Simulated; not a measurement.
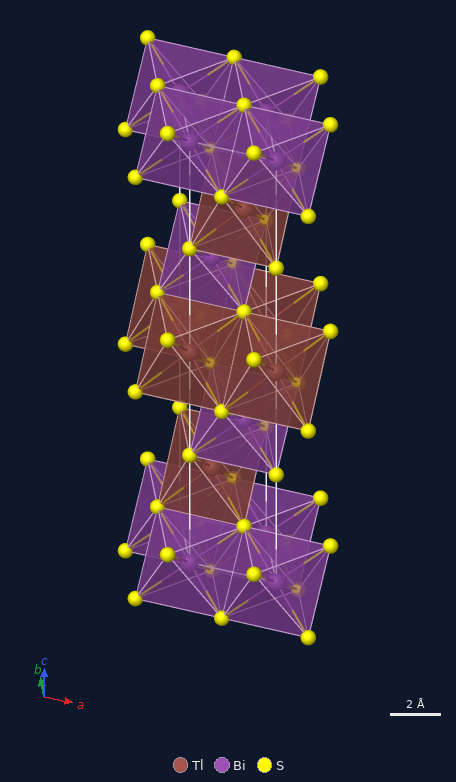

Fig. 1: The structure as given in the input (polyhedral view of the cell 3 times as large as that of the calculation, set on its symmetry axes, seen at an oblique angle; polyhedra are completed across the faces of the cell).

Phonon calculation of TlBiS2

- system: TlBiS2 (R-3m, 4 atoms in the cell)
- method: DFT, PBEsol, PAW with the program's default frozen-core files, scalar-relativistic; harmonic phonons by finite displacements, no spin polarisation

The structure derives from an entry of the Crystallography Open Database. It belongs to a series of runs on one base structure; here: zone-centre phonons by PAW under 15 GPa.

### Input file
```yaml
crystal:
  lattice:
    - [1.92742553912, 1.11279965385, 6.64447324772]
    - [-1.92742553912, 1.11279965385, 6.64447324772]
    - [0.0, -2.22559930771, 6.64447324772]
  atoms:
    - { symbol: Tl, position: [0.5, 0.5, 0.5] }
    - { symbol: Bi, position: [0.0, 0.0, 0.0] }
    - { symbol: S, position: [0.254703456382, 0.254703456382, 0.254703456382] }
    - { symbol: S, position: [0.745296543618, 0.745296543618, 0.745296543618] }
kpoints:
  mp_grid: { grid: [10, 10, 10] }
scf:
  occupations: { method: fixed }
hamiltonian:
  xc: pbesol
  pseudopotentials: { kind: paw }
phonons:
  supercell: [1, 1, 1]
```

Command:
```bash
dft run input.yaml --threads 1 --pin off --max-ram 3072MiB --backend cpu --events-out ev --progress --plain --runs-dir out
```

### Output
```
Engine: dft, x86_64-unknown-linux-gnu
Pseudopotentials: kind: paw
Pseudopotential: Tl, paw, valence charge 13, recommended cutoff 420 eV (normal), Tl.paw
Pseudopotential: Bi, paw, valence charge 15, recommended cutoff 420 eV (normal), Bi.paw
Pseudopotential: S, paw, valence charge 6, recommended cutoff 420 eV (normal), S.paw
Functional definition: PBEsol
  exchange = pbesol_x
  correlation = pbesol_c
Crystal: 4 atoms, lattice volume = 85.508 Å³
Basis set: ecut = 420 eV, 1709 PW (Γ), exchange–correlation on 96×96×96 points (8 copies of the dense FFT grid, shifted against one another)
Bands: 24, of which v1, the nominal top of the filled ones, is band 20 counted from 1 (19 counted from 0)
Symmetry: 12 space group operations
k-points: 116 of 1000
Non-local potential: Tl, projectors of the file, l = 0: 2, l = 1: 2, l = 2: 2, l = 3: 1
Non-local potential: Bi, projectors of the file, l = 0: 2, l = 1: 2, l = 2: 2, l = 3: 2
Non-local potential: S, projectors of the file, l = 0: 2, l = 1: 2, l = 2: 2
PAW form: soft (Blöchl's): semilocal exchange-correlation on the pseudo side does not see the compensation charge
PAW frozen core: Tl, regenerated for the run's functional, and the local potential with it (the file was generated under x = pbe(κ = 0.804, μ = 0.2195149727645171), c = pbe(β = 0.06672455060314922))
PAW frozen core: Bi, regenerated for the run's functional, and the local potential with it (the file was generated under x = pbe(κ = 0.804, μ = 0.2195149727645171), c = pbe(β = 0.06672455060314922))
PAW frozen core: S, regenerated for the run's functional, and the local potential with it (the file was generated under x = pbe(κ = 0.804, μ = 0.2195149727645171), c = pbe(β = 0.06672455060314922))
PAW one-centre angular grid: Tl, 590 points (default); XC on 64 Gauss nodes
PAW one-centre angular grid: Bi, 590 points (default); XC on 64 Gauss nodes
PAW one-centre angular grid: S, 110 points (default); XC on 64 Gauss nodes
Initial density: superposition of atomic densities (neutral atoms: chi_scale 0, normalization atom), corrected by the library's trained network
Initial wavefunctions: pseudopotential atomic-orbital guess
Functional: x = pbesol(κ = 0.804, μ = 0.12345679012345678), c = pbesol(β = 0.046)
SCF iter   1: F=—  HF=-25308.438602 eV  |F-HF|=—  |Δ(HF+E_count)|=         —  Δρ=4.77e-3  dr2=3.61e-2  ethr=1.77e-3  ⟨swp⟩=5.0  Hψ=11732  notcnv=0  defer=213
preconditioner: auto → Resta (q_TF=auto, 2.404 Å⁻¹)  ε∞=4.0  [insulator: Δε(μ)=0.047 eV  Ē_g=14.549 eV  n_scr=22 (ndim 8)  ℏωp=25.4 eV  f_vac=0.000  ε∞_Penn≈4.0]
SCF iter   2: F=—  HF=-25308.428127 eV  |F-HF|=—  |Δ(HF+E_count)|=   1.05e-2  Δρ=1.64e-3  dr2=3.02e-3  ethr=9.02e-5  ⟨swp⟩=2.2  Hψ=4557  notcnv=0  defer=226
SCF iter   3: F=—  HF=-25308.427433 eV  |F-HF|=—  |Δ(HF+E_count)|=   6.94e-4  Δρ=5.00e-4  dr2=1.91e-4  ethr=7.55e-6  ⟨swp⟩=2.9  Hψ=4917  notcnv=0  defer=226
SCF iter   4: F=—  HF=-25308.427440 eV  |F-HF|=—  |Δ(HF+E_count)|=   7.73e-6  Δρ=1.37e-4  dr2=1.52e-5  ethr=4.79e-7  ⟨swp⟩=2.0  Hψ=4475  notcnv=0  defer=88
SCF iter   5: F=—  HF=-25308.427431 eV  |F-HF|=—  |Δ(HF+E_count)|=   9.85e-6  Δρ=2.06e-5  dr2=3.58e-7  ethr=3.80e-8  ⟨swp⟩=2.1  Hψ=4524  notcnv=0  defer=4
SCF iter   6: F=—  HF=-25308.427454 eV  |F-HF|=—  |Δ(HF+E_count)|=   2.39e-5  Δρ=3.66e-6  dr2=1.57e-8  ethr=8.96e-10  ⟨swp⟩=2.0  Hψ=3723  notcnv=0  defer=1
SCF iter   7: F=—  HF=-25308.427454 eV  |F-HF|=—  |Δ(HF+E_count)|=   9.38e-9  Δρ=1.02e-6  dr2=9.17e-10  ethr=3.92e-11  ⟨swp⟩=2.2  Hψ=4895  notcnv=0  defer=1
SCF iter   8: F=-25308.427454 eV  HF=-25308.427454 eV  |F-HF|=1.09e-11  |Δ(HF+E_count)|=  5.71e-10  Δρ=2.15e-7  dr2=4.20e-11  ethr=1.00e-12  ⟨swp⟩=7.0  Hψ=15237  notcnv=0
SCF 1 converged in 8 iterations: F = -25308.427454 eV  dr2 = 4.20e-11
  greatest PAW one-centre occupation: 0.990 electrons in one spin orbital (limit 2), on the Bi atom at site 1 (counted from 0), in its partial waves of l = 2
Symmetry: 2 space group operations
k-points: 282 of 1000 (time reversal used)
Initial density: handed on by an earlier stage of this run
Initial wavefunctions: those handed on with the density
iter 1 solved again at ethr=4.92e-8 eV; its pass at ethr=3.10e-3 eV (dr2=1.97e-5 eV) is discarded
SCF iter   1: F=—  HF=-25308.427429 eV  |F-HF|=—  |Δ(HF+E_count)|=         —  Δρ=6.47e-5  dr2=8.87e-6  ethr=4.92e-8  ⟨swp⟩=3.1  Hψ=34049  notcnv=0  defer=534
preconditioner: auto → Resta (q_TF=auto, 2.404 Å⁻¹)  ε∞=4.0  [insulator: Δε(μ)=0.069 eV  Ē_g=14.557 eV  n_scr=22 (ndim 8)  ℏωp=25.4 eV  f_vac=0.000  ε∞_Penn≈4.0]
SCF iter   2: F=—  HF=-25308.427414 eV  |F-HF|=—  |Δ(HF+E_count)|=   1.44e-5  Δρ=3.89e-5  dr2=1.20e-6  ethr=2.22e-8  ⟨swp⟩=2.1  Hψ=8073  notcnv=0  defer=499
SCF iter   3: F=—  HF=-25308.427435 eV  |F-HF|=—  |Δ(HF+E_count)|=   2.05e-5  Δρ=1.54e-5  dr2=3.30e-7  ethr=3.00e-9  ⟨swp⟩=2.6  Hψ=11255  notcnv=0  defer=216
SCF iter   4: F=—  HF=-25308.427435 eV  |F-HF|=—  |Δ(HF+E_count)|=   3.37e-8  Δρ=2.96e-6  dr2=6.25e-9  ethr=8.25e-10  ⟨swp⟩=2.6  Hψ=10492  notcnv=0  defer=211
SCF iter   5: F=—  HF=-25308.427435 eV  |F-HF|=—  |Δ(HF+E_count)|=   2.44e-9  Δρ=5.64e-7  dr2=2.38e-10  ethr=1.56e-11  ⟨swp⟩=2.6  Hψ=12345  notcnv=0  defer=210
SCF iter   6: F=—  HF=-25308.427435 eV  |F-HF|=—  |Δ(HF+E_count)|=  1.49e-10  Δρ=1.14e-7  dr2=1.16e-11  ethr=1.00e-12  ⟨swp⟩=2.5  Hψ=12203  notcnv=0  defer=210
SCF iter   7: F=-25308.427435 eV  HF=-25308.427435 eV  |F-HF|=1.09e-11  |Δ(HF+E_count)|=  3.64e-12  Δρ=2.79e-8  dr2=7.77e-13  ethr=1.00e-12  ⟨swp⟩=6.0  Hψ=31503  notcnv=0
SCF 2 converged in 7 iterations: F = -25308.427435 eV  dr2 = 7.77e-13
iter 1 solved again at ethr=2.49e-7 eV; its pass at ethr=3.10e-3 eV (dr2=9.96e-5 eV) is discarded
SCF iter   1: F=—  HF=-25308.427436 eV  |F-HF|=—  |Δ(HF+E_count)|=         —  Δρ=6.28e-5  dr2=6.10e-6  ethr=2.49e-7  ⟨swp⟩=3.0  Hψ=30703  notcnv=0  defer=423
SCF iter   2: F=—  HF=-25308.427421 eV  |F-HF|=—  |Δ(HF+E_count)|=   1.52e-5  Δρ=2.15e-5  dr2=3.06e-7  ethr=1.53e-8  ⟨swp⟩=2.0  Hψ=10325  notcnv=0  defer=282
SCF iter   3: F=—  HF=-25308.427442 eV  |F-HF|=—  |Δ(HF+E_count)|=   2.10e-5  Δρ=9.44e-6  dr2=3.88e-8  ethr=7.65e-10  ⟨swp⟩=2.0  Hψ=10398  notcnv=0  defer=45
SCF iter   4: F=—  HF=-25308.427442 eV  |F-HF|=—  |Δ(HF+E_count)|=  7.20e-10  Δρ=2.81e-6  dr2=3.59e-9  ethr=9.70e-11  ⟨swp⟩=2.1  Hψ=10347  notcnv=0  defer=45
SCF iter   5: F=—  HF=-25308.427442 eV  |F-HF|=—  |Δ(HF+E_count)|=  8.55e-10  Δρ=2.33e-7  dr2=3.24e-11  ethr=8.98e-12  ⟨swp⟩=2.7  Hψ=10959  notcnv=0  defer=45
SCF iter   6: F=-25308.427442 eV  HF=-25308.427442 eV  |F-HF|=1.09e-11  |Δ(HF+E_count)|=  2.91e-11  Δρ=5.61e-8  dr2=2.86e-12  ethr=1.00e-12  ⟨swp⟩=6.0  Hψ=32685  notcnv=0
SCF 3 converged in 6 iterations: F = -25308.427442 eV  dr2 = 2.86e-12
iter 1 solved again at ethr=8.35e-9 eV; its pass at ethr=3.10e-3 eV (dr2=3.34e-6 eV) is discarded
SCF iter   1: F=—  HF=-25308.427449 eV  |F-HF|=—  |Δ(HF+E_count)|=         —  Δρ=5.73e-5  dr2=3.17e-6  ethr=8.35e-9  ⟨swp⟩=3.0  Hψ=31028  notcnv=0  defer=513
preconditioner: auto → Resta (q_TF=auto, 2.404 Å⁻¹)  ε∞=4.0  [insulator: Δε(μ)=0.069 eV  Ē_g=14.558 eV  n_scr=22 (ndim 8)  ℏωp=25.4 eV  f_vac=0.000  ε∞_Penn≈4.0]
SCF iter   2: F=—  HF=-25308.427436 eV  |F-HF|=—  |Δ(HF+E_count)|=   1.26e-5  Δρ=3.14e-5  dr2=7.35e-7  ethr=7.93e-9  ⟨swp⟩=1.9  Hψ=7505  notcnv=0  defer=511
SCF iter   3: F=—  HF=-25308.427436 eV  |F-HF|=—  |Δ(HF+E_count)|=   1.12e-7  Δρ=9.54e-6  dr2=1.52e-7  ethr=1.84e-9  ⟨swp⟩=2.6  Hψ=9897  notcnv=0  defer=510
SCF iter   4: F=—  HF=-25308.427436 eV  |F-HF|=—  |Δ(HF+E_count)|=   2.12e-8  Δρ=2.05e-6  dr2=3.65e-9  ethr=3.79e-10  ⟨swp⟩=2.0  Hψ=7940  notcnv=0  defer=510
SCF iter   5: F=—  HF=-25308.427436 eV  |F-HF|=—  |Δ(HF+E_count)|=  4.44e-10  Δρ=6.51e-7  dr2=2.93e-10  ethr=9.13e-12  ⟨swp⟩=2.4  Hψ=10669  notcnv=0  defer=510
SCF iter   6: F=—  HF=-25308.427436 eV  |F-HF|=—  |Δ(HF+E_count)|=  1.46e-10  Δρ=1.49e-7  dr2=2.36e-11  ethr=1.00e-12  ⟨swp⟩=2.4  Hψ=9439  notcnv=0  defer=510
SCF iter   7: F=-25308.427436 eV  HF=-25308.427436 eV  |F-HF|=7.28e-12  |Δ(HF+E_count)|=    0.00e0  Δρ=2.95e-8  dr2=6.82e-13  ethr=1.00e-12  ⟨swp⟩=6.0  Hψ=32321  notcnv=0
SCF 4 converged in 7 iterations: F = -25308.427436 eV  dr2 = 6.82e-13
iter 1 solved again at ethr=1.00e-12 eV; its pass at ethr=3.10e-3 eV (dr2=2.89e-10 eV) is discarded
SCF iter   1: F=—  HF=-25308.427451 eV  |F-HF|=—  |Δ(HF+E_count)|=         —  Δρ=5.99e-7  dr2=2.38e-10  ethr=1.00e-12  ⟨swp⟩=3.0  Hψ=32312  notcnv=0  defer=282
preconditioner: auto → Resta (q_TF=auto, 2.404 Å⁻¹)  ε∞=4.0  [insulator: Δε(μ)=0.067 eV  Ē_g=14.557 eV  n_scr=22 (ndim 8)  ℏωp=25.4 eV  f_vac=0.000  ε∞_Penn≈4.0]
SCF iter   2: F=—  HF=-25308.427437 eV  |F-HF|=—  |Δ(HF+E_count)|=   1.35e-5  Δρ=3.16e-7  dr2=6.82e-11  ethr=1.00e-12  ⟨swp⟩=2.0  Hψ=12114  notcnv=0  defer=282
SCF iter   3: F=—  HF=-25308.427437 eV  |F-HF|=—  |Δ(HF+E_count)|=  3.27e-11  Δρ=1.23e-7  dr2=1.25e-11  ethr=1.00e-12  ⟨swp⟩=1.0  Hψ=6768  notcnv=0  defer=282
SCF iter   4: F=-25308.427437 eV  HF=-25308.427437 eV  |F-HF|=1.46e-11  |Δ(HF+E_count)|=  1.09e-11  Δρ=3.40e-8  dr2=1.19e-12  ethr=1.00e-12  ⟨swp⟩=6.0  Hψ=30664  notcnv=0
SCF 5 converged in 4 iterations: F = -25308.427437 eV  dr2 = 1.19e-12
SCF converged after 8 iterations
Free energy (F): -25308.427454 eV
Harris-Foulkes:  -25308.427454 eV  (|F-HF|=1.09e-11)
Internal energy: -25308.427454 eV  (E = F + TS)
E sigma→0 (E₀):  -25308.427454 eV
Fermi energy:    11.597499 eV
--- Per-component energies (eV) ---
  E_band       = -16.708565
  E_kinetic    = 857.886836
  E_local      = -2435.957533  (includes V_loc(G=0)·N_el)
  E_nonlocal   = 942.910043
  E_hartree    = 828.141762
  E_xc         = -577.579732
  E_vxc        = -468.967182  (∫ρ·V_xc dr)
  E_paw        = -21694.021315  (= ΣΔE_a)
  E_vpaw       = -568.863945  (= ΣTr[D̂ρ^β])
  E_aug_tail   = -0.000407  (compensation charges beyond the density's cutoff)
  E_ewald      = -3230.059026
  E_core_change = 0.251916  (= ΣΔE_core)
  E_smearing   = -0.000000  (= −TS)
  E_closure    = 0.000000  (closes the sum)
  Σ components = -25308.427454   (vs F -25308.427454, Δ=0.00e0)
--- Forces (eV/Å), atoms counted from 1 ---
  atom   1  Tl    -0.00000000     0.00000000    -0.00000000
  atom   2  Bi    -0.00000000     0.00000000     0.00000000
  atom   3  S      0.00000000     0.00000000    -0.00055692
  atom   4  S      0.00000000    -0.00000000     0.00055692
  max |Σ_I F_I| component: 1.08e-19 eV/Å
--- Band table (eV; the first three rows and the last of 116) ---
  k-point 0: bands = ["-11.9548", "-11.9548", "-11.9329", "-11.9067", "-11.9067", "-4.4247", "-2.2162", "0.2147", "0.2608", "0.2608", "0.4347", "0.4347", "1.1522", "6.2845", "8.1792", "8.4325", "8.4325", "9.1999", "9.1999", "11.4022", "12.3357", "12.8786", "12.8786", "17.5178"]
  k-point 1: bands = ["-11.9585", "-11.9497", "-11.9293", "-11.9099", "-11.9065", "-4.3101", "-2.1848", "0.2289", "0.2779", "0.2911", "0.4339", "0.4387", "1.1976", "5.7309", "8.1443", "8.2943", "8.3027", "9.0630", "9.1142", "11.1604", "12.1469", "13.1770", "14.1853", "16.5837"]
  k-point 2: bands = ["-11.9700", "-11.9383", "-11.9227", "-11.9136", "-11.9042", "-3.9744", "-2.0962", "0.2133", "0.3114", "0.3663", "0.4441", "0.4489", "1.3174", "4.9256", "6.7894", "7.9466", "8.1540", "8.7921", "9.9800", "10.3372", "13.2447", "13.8140", "13.9439", "15.9441"]
  k-point 115: bands = ["-11.9548", "-11.9548", "-11.9327", "-11.9066", "-11.9066", "-4.2334", "-2.7594", "0.2601", "0.2601", "0.2859", "0.4341", "0.4341", "2.1918", "4.6047", "8.6315", "8.6315", "8.8904", "8.8904", "9.6674", "10.7747", "13.2696", "13.4910", "13.4910", "14.9599"]
--- Phonons: 4 displaced members + reference (amplitude 0.0025 Å, Σ member SCF iterations 24) ---
  symmetry images taken by strict's conditions (phonons.symmetry_images: auto; settled by no image being taken that strict refuses)
  ASR residual: 3.176e-4 → 0.000e0 eV/Å²; symmetrization residual: 1.185e-4 eV/Å²
  largest component of a force at the reference: 5.6e-4 eV/Å
  ASR residual per site (eV/Å²): 3.18e-4 5.75e-5 4.75e-5 4.75e-5
  Γ frequencies (cm⁻¹): 0.00 0.00 0.00 73.63 73.63 117.83 170.45 170.45 210.82 255.00 255.00 272.76
  density of states and harmonic sums: on the 19×19×19 q-mesh, interpolated from the force constants of a 1×1×1 supercell (no non-analytic term)
  largest difference from the sums on the solved wave vectors: F 6.33e-1 eV, S 8.91e-4 and C_V 2.58e-4 eV/K
  zero-point energy: 0.109759 eV/cell   skipped modes (ω ≤ 0): 3   left out of the sums: 3.64e-5 of the cell's modes: C_V's classical limit lies that fraction below 3 k_B per atom; for a crystal, a wire or a layer, F and S can be off by more, and a phonons.interpolated_qmesh denser along its periods is the remedy for the sampling
```

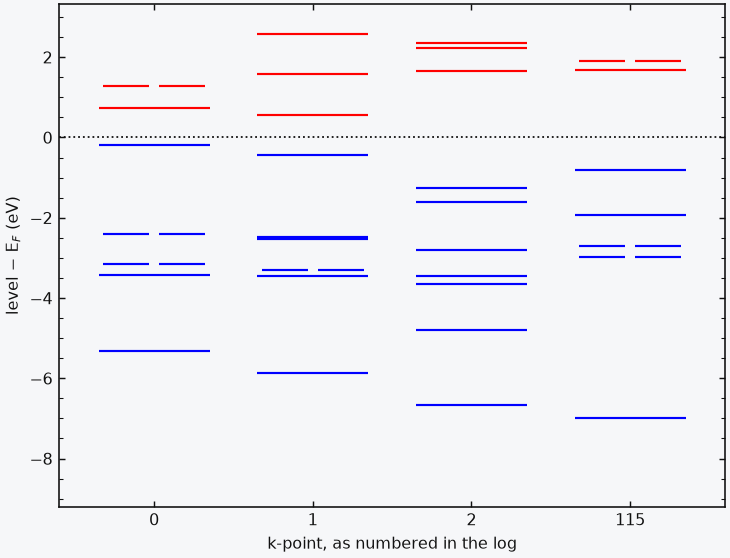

Fig. 2: Kohn–Sham levels near the Fermi level (dotted) at the few k-points that the log prints; levels within 0.02 eV of each other stand side by side. Among these points the highest filled and lowest empty levels are 0.74 eV apart; the gap on the full mesh, 0.07 eV, has an edge at a point that isn't printed.

### Results in brief

| quantity | value |
| --- | --- |
| outcome | converged |
| space group (tolerance 0.01 Å) | R-3m (166) |
| electrons treated | 40 |
| free energy | −25308.4275 eV |
| Fermi energy | 11.597 eV |
| gap on the k-point mesh | 0.07 eV |
| largest force (length of the vector) | 0.001 eV/Å |
| hardware | 1 thread of Intel Xeon (Granite Rapids), 64 GiB of memory available, shared host |
| wall time | 1.8 min |
| peak memory | 0.82 GiB |

### Notes

Spin–orbit coupling is left out, which matters for Bi and Tl.
